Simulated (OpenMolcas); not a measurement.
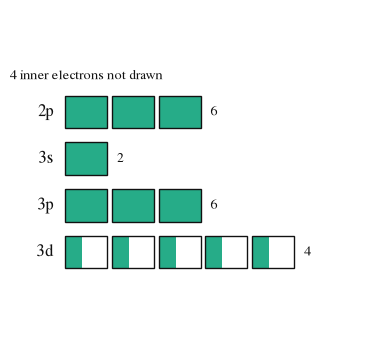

*The outer shells of the leading configuration of the lowest level: a box for each of the 2l + 1 orbitals, shaded by the share of the shell that is filled, with the electron count at the right.*

## Mn³⁺: multiconfigurational calculation

- system: Mn³⁺, among 6 point charges of −1 e at 2.28 Å, octahedron (Oh), whose field is part of the energies.
- method: state-averaged SS-CASPT2, IPEA shift 0.25, imaginary shift 0.1 hartree, closed shells 3s 3p correlated, active space 4 electrons in the shell 3d, basis ANO-RCC-VDZP, DKH2 scalar Hamiltonian, spin-orbit coupling by RASSI with atomic mean-field integrals (OpenMolcas)

Results in brief:

- outcome: converged; degenerate states are split by up to 227 cm⁻¹
- energy of the lowest spin-free term: −1159.84239 hartree
- energy of the lowest spin-orbit level: −1159.84350 hartree
- CASPT2 correlation energy: −0.2589 hartree
- largest spread among components of a term: 226.9 cm⁻¹
- lowest reference weight: 0.947
- hardware: 1 CPU thread, shared host
- wall time: 3.3 s

Notes:

The components of ³T2, which symmetry makes degenerate, are split by 227 cm⁻¹ in CASPT2, and those of 10 more by over 50 cm⁻¹. This is an artefact; the levels of such states rest on averages and are uncertain by about as much. To bear in mind: orbital doublet at a regular site, Jahn-Teller distortion not allowed for; point charges lack covalency, field too small at true ligand charges; small active space favours high spin, ground spin may be wrong.

The input:
```
&GATEWAY
Coord
1

Mn 0.0 0.0 0.0
Basis=ANO-RCC-VDZP
Group=XYZ
NoMove
AngMom=0.0 0.0 0.0
AMFI
XField
3 Angstrom 0
2.280000 0.000000 0.000000 -1.000000
0.000000 2.280000 0.000000 -1.000000
0.000000 0.000000 2.280000 -1.000000
&SEWARD
&RASSCF
FileOrb=start.orb
Symmetry=1
Spin=5
nActEl=4 0 0
Inactive=3 6
Ras2=5 0
CIRoot=5 5 1
SDav=5
CIMx=300
Iter=120 100
PrWF=0.3
OrbListing=Nothing
MaxOrb=0
>>> COPY $Project.JobIph JOB001
&RASSCF
FileOrb=start.orb
Symmetry=1
Spin=3
nActEl=4 0 0
Inactive=3 6
Ras2=5 0
CIRoot=45 45 1
SDav=45
CIMx=300
Iter=120 100
PrWF=0.3
OrbListing=Nothing
MaxOrb=0
>>> COPY $Project.JobIph JOB002
&RASSCF
FileOrb=start.orb
Symmetry=1
Spin=1
nActEl=4 0 0
Inactive=3 6
Ras2=5 0
CIRoot=50 50 1
SDav=50
CIMx=300
Iter=120 100
PrWF=0.3
OrbListing=Nothing
MaxOrb=0
>>> COPY $Project.JobIph JOB003
&RASSI
NrOfJobIphs=3 5 45 50
1 2 3 4 5
1 2 3 4 5 6 7 8 9 10 11 12 13 14 15 16 17 18 19 20 21 22 23 24 25 26 27
28 29 30 31 32 33 34 35 36 37 38 39 40 41 42 43 44 45
1 2 3 4 5 6 7 8 9 10 11 12 13 14 15 16 17 18 19 20 21 22 23 24 25 26 27
28 29 30 31 32 33 34 35 36 37 38 39 40 41 42 43 44 45 46 47 48 49 50
IphNames
JOB001
JOB002
JOB003
EJob
SpinOrbit
DIPRint=1.0
SOCoupling=1000.0
Subsets=2
Property=9
'ANGMOM' 1 'ANGMOM' 2 'ANGMOM' 3 'MLTPL  1' 1 'MLTPL  1' 2 'MLTPL  1' 3
'AMFI' 1 'AMFI' 2 'AMFI' 3
SOProperty=3
'ANGMOM' 1 'ANGMOM' 2 'ANGMOM' 3
>>> COPY JOB001 $Project.JobIph
&CASPT2
Multistate=5 1 2 3 4 5
NoMult
Frozen=2 3
IPEA=0.25
Imaginary=0.1
MaxIter=60
WThr=0.0 0.3 0.05
PrWF=0.5
NoMix
>>> COPY JOB002 $Project.JobIph
&CASPT2
Multistate=45 1 2 3 4 5 6 7 8 9 10 11 12 13 14 15 16 17 18 19 20 21 22
23 24 25 26 27 28 29 30 31 32 33 34 35 36 37 38 39 40 41 42 43 44 45
NoMult
Frozen=2 3
IPEA=0.25
Imaginary=0.1
MaxIter=60
WThr=0.0 0.3 0.05
PrWF=0.5
NoMix
>>> COPY JOB003 $Project.JobIph
&CASPT2
Multistate=50 1 2 3 4 5 6 7 8 9 10 11 12 13 14 15 16 17 18 19 20 21 22
23 24 25 26 27 28 29 30 31 32 33 34 35 36 37 38 39 40 41 42 43 44 45 46
47 48 49 50
NoMult
Frozen=2 3
IPEA=0.25
Imaginary=0.1
MaxIter=60
WThr=0.0 0.3 0.05
PrWF=0.5
NoMix
```

The file start.orb holds starting orbitals from an earlier step. A driver script formed the levels outside the program, from RASSI's spin-orbit matrix and the CASPT2 energies (for multi-state variants, the effective Hamiltonian), averaged over the components of each term or state. The log and the time are those of the CASPT2 step.

Run as:
```bash
OMP_NUM_THREADS=1 MOLCAS_MEM=1689 MOLCAS_PROJECT=a pymolcas a.inp > a.log  # once for each step of the input, in one work folder
```

Output (extracts):
```
--- CASPT2 ---
Orbital specifications:
      -----------------------

      Symmetry species                           1   2
                                                ag  au
      Frozen orbitals                            2   3
      Inactive orbitals                          1   3
      Active orbitals                            5   0
      Secondary orbitals                         7  13
      Deleted orbitals                           0   0
      Number of basis functions                 15  19
Type of calculation                        SS-CASPT2
      Fock operator                              state-specific
      IPEA shift                                 0.25
      Real shift                                 0.00
      Imaginary shift                            0.10
      The input orbitals will be transformed to quasi-canonical
Reference energy:       -1159.5834482169
      E2 (Non-variational):      -0.2589023896
      Shift correction:          -0.0000707496
      E2 (Variational):          -0.2589731392
      Total energy:           -1159.8424213561
      Residual norm:              0.0000007692
      Reference weight:           0.96156
      Contributions to the CASPT2 correlation energy
      Active & Virtual Only:         -0.0315577204
      One Inactive Excited:          -0.1265030043
      Two Inactive Excited:          -0.1008416648
Reference energy:       -1159.5834482169
      E2 (Non-variational):      -0.2588411680
      Shift correction:          -0.0000706555
      E2 (Variational):          -0.2589118235
      Total energy:           -1159.8423600404
      Residual norm:              0.0000007235
      Reference weight:           0.96158
      Contributions to the CASPT2 correlation energy
      Active & Virtual Only:         -0.0315580009
      One Inactive Excited:          -0.1264397820
      Two Inactive Excited:          -0.1008433851
::    CASPT2 Root  1     Total energy:  -1159.84242136
::    CASPT2 Root  2     Total energy:  -1159.84236004
::    CASPT2 Root  3     Total energy:  -1159.83753254
::    CASPT2 Root  4     Total energy:  -1159.83753254
::    CASPT2 Root  5     Total energy:  -1159.83752976
--- CASPT2 ---
Orbital specifications:
      -----------------------

      Symmetry species                           1   2
                                                ag  au
      Frozen orbitals                            2   3
      Inactive orbitals                          1   3
      Active orbitals                            5   0
      Secondary orbitals                         7  13
      Deleted orbitals                           0   0
      Number of basis functions                 15  19
Type of calculation                        SS-CASPT2
      Fock operator                              state-specific
      IPEA shift                                 0.25
      Real shift                                 0.00
      Imaginary shift                            0.10
      The input orbitals will be transformed to quasi-canonical
Reference energy:       -1159.4775654192
      E2 (Non-variational):      -0.2626654889
      Shift correction:          -0.0000797314
      E2 (Variational):          -0.2627452203
      Total energy:           -1159.7403106395
      Residual norm:              0.0000004165
      Reference weight:           0.96008
      Contributions to the CASPT2 correlation energy
      Active & Virtual Only:         -0.0316358848
      One Inactive Excited:          -0.1348545910
      Two Inactive Excited:          -0.0961750131
Reference energy:       -1159.4775654192
      E2 (Non-variational):      -0.2626767854
      Shift correction:          -0.0000798212
      E2 (Variational):          -0.2627566066
      Total energy:           -1159.7403220258
      Residual norm:              0.0000004167
      Reference weight:           0.96007
      Contributions to the CASPT2 correlation energy
      Active & Virtual Only:         -0.0316425909
      One Inactive Excited:          -0.1348614573
      Two Inactive Excited:          -0.0961727372
::    CASPT2 Root  1     Total energy:  -1159.74031064
::    CASPT2 Root  2     Total energy:  -1159.74032203
::    CASPT2 Root  3     Total energy:  -1159.74028310
::    CASPT2 Root  4     Total energy:  -1159.73976646
::    CASPT2 Root  5     Total energy:  -1159.73971489
::    CASPT2 Root  6     Total energy:  -1159.73730716
::    CASPT2 Root  7     Total energy:  -1159.73721387
::    CASPT2 Root  8     Total energy:  -1159.73730245
::    CASPT2 Root  9     Total energy:  -1159.73733709
::    CASPT2 Root 10     Total energy:  -1159.73723610
::    CASPT2 Root 11     Total energy:  -1159.73731219
::    CASPT2 Root 12     Total energy:  -1159.73816818
::    CASPT2 Root 13     Total energy:  -1159.73817134
::    CASPT2 Root 14     Total energy:  -1159.73816387
::    CASPT2 Root 15     Total energy:  -1159.73385264
::    CASPT2 Root 16     Total energy:  -1159.73202087
::    CASPT2 Root 17     Total energy:  -1159.73235024
::    CASPT2 Root 18     Total energy:  -1159.73232846
::    CASPT2 Root 19     Total energy:  -1159.72573391
::    CASPT2 Root 20     Total energy:  -1159.72580411
::    CASPT2 Root 21     Total energy:  -1159.72597981
::    CASPT2 Root 22     Total energy:  -1159.72139572
::    CASPT2 Root 23     Total energy:  -1159.71917975
::    CASPT2 Root 24     Total energy:  -1159.71920712
::    CASPT2 Root 25     Total energy:  -1159.71919941
::    CASPT2 Root 26     Total energy:  -1159.71799986
::    CASPT2 Root 27     Total energy:  -1159.71815583
::    CASPT2 Root 28     Total energy:  -1159.71403760
::    CASPT2 Root 29     Total energy:  -1159.71393651
::    CASPT2 Root 30     Total energy:  -1159.71403704
--- CASPT2 ---
Orbital specifications:
      -----------------------

      Symmetry species                           1   2
                                                ag  au
      Frozen orbitals                            2   3
      Inactive orbitals                          1   3
      Active orbitals                            5   0
      Secondary orbitals                         7  13
      Deleted orbitals                           0   0
      Number of basis functions                 15  19
Type of calculation                        SS-CASPT2
      Fock operator                              state-specific
      IPEA shift                                 0.25
      Real shift                                 0.00
      Imaginary shift                            0.10
      The input orbitals will be transformed to quasi-canonical
Reference energy:       -1159.4251191640
      E2 (Non-variational):      -0.2646807064
      Shift correction:          -0.0000812732
      E2 (Variational):          -0.2647619796
      Total energy:           -1159.6898811436
      Residual norm:              0.0000002687
      Reference weight:           0.95958
      Contributions to the CASPT2 correlation energy
      Active & Virtual Only:         -0.0308502588
      One Inactive Excited:          -0.1405863206
      Two Inactive Excited:          -0.0932441270
Reference energy:       -1159.4251191640
      E2 (Non-variational):      -0.2646358281
      Shift correction:          -0.0000811938
      E2 (Variational):          -0.2647170219
      Total energy:           -1159.6898361859
      Residual norm:              0.0000002713
      Reference weight:           0.95959
      Contributions to the CASPT2 correlation energy
      Active & Virtual Only:         -0.0308414894
      One Inactive Excited:          -0.1405632781
      Two Inactive Excited:          -0.0932310606
::    CASPT2 Root  1     Total energy:  -1159.68988114
::    CASPT2 Root  2     Total energy:  -1159.68983619
::    CASPT2 Root  3     Total energy:  -1159.68925150
::    CASPT2 Root  4     Total energy:  -1159.68946523
::    CASPT2 Root  5     Total energy:  -1159.68933413
::    CASPT2 Root  6     Total energy:  -1159.68941709
::    CASPT2 Root  7     Total energy:  -1159.68798499
::    CASPT2 Root  8     Total energy:  -1159.68808217
::    CASPT2 Root  9     Total energy:  -1159.68811200
::    CASPT2 Root 10     Total energy:  -1159.68877092
::    CASPT2 Root 11     Total energy:  -1159.68792669
::    CASPT2 Root 12     Total energy:  -1159.68770455
::    CASPT2 Root 13     Total energy:  -1159.68750856
::    CASPT2 Root 14     Total energy:  -1159.69425292
::    CASPT2 Root 15     Total energy:  -1159.69420844
::    CASPT2 Root 16     Total energy:  -1159.69415127
::    CASPT2 Root 17     Total energy:  -1159.68837935
::    CASPT2 Root 18     Total energy:  -1159.68845737
::    CASPT2 Root 19     Total energy:  -1159.68246079
::    CASPT2 Root 20     Total energy:  -1159.68246228
::    CASPT2 Root 21     Total energy:  -1159.68246359
::    CASPT2 Root 22     Total energy:  -1159.67888918
::    CASPT2 Root 23     Total energy:  -1159.67955247
::    CASPT2 Root 24     Total energy:  -1159.65333455
::    CASPT2 Root 25     Total energy:  -1159.65300653
::    CASPT2 Root 26     Total energy:  -1159.64657164
::    CASPT2 Root 27     Total energy:  -1159.64664147
::    CASPT2 Root 28     Total energy:  -1159.64669974
::    CASPT2 Root 29     Total energy:  -1159.62369224
::    CASPT2 Root 30     Total energy:  -1159.62412511
```

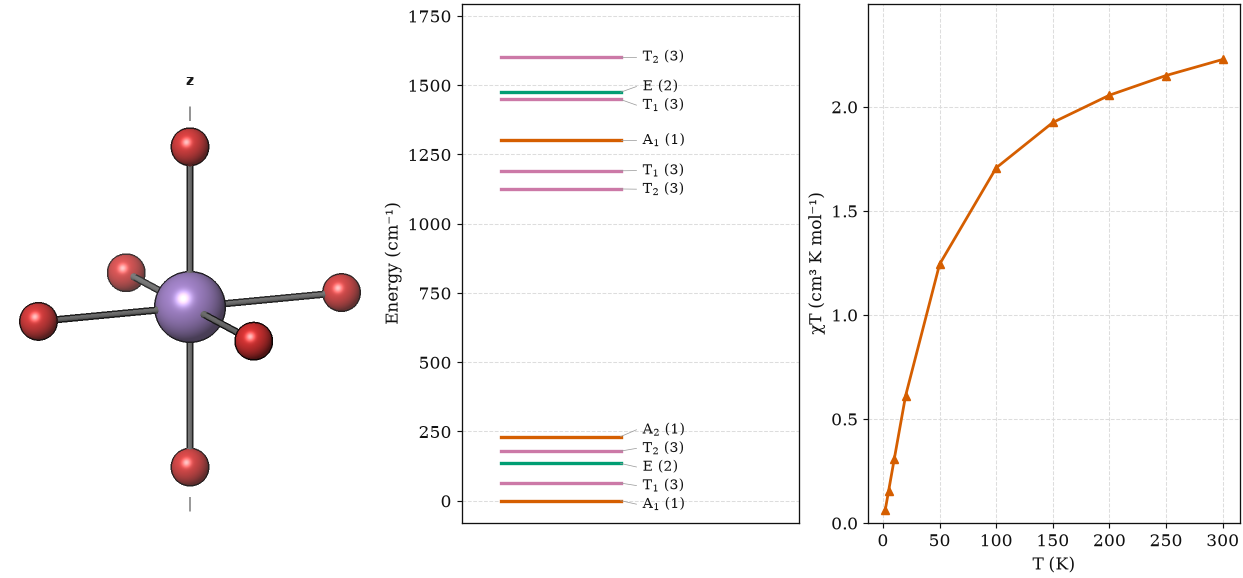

*Mn³⁺ (3d⁴) among 6 point charges of −1 e at 2.28 Å, arranged as: octahedron (Oh), with its levels and susceptibility. Labels give the representation in O, Td, D4 or D3 as the site allows (double group for half-integer spin) where it could be assigned and, in brackets, the degeneracy; spin-free states, where drawn, share the zero of the spin-orbit levels. Powder susceptibility by Van Vleck's formula.*

The ground level is A₁, non-degenerate, 100 % from states of spin multiplicity 5. The next level lies at 63 cm⁻¹ (T₁). χT is 0.0615 cm³ K mol⁻¹ at 2 K and 2.23 at 300 K, an effective moment of 4.22 μB.
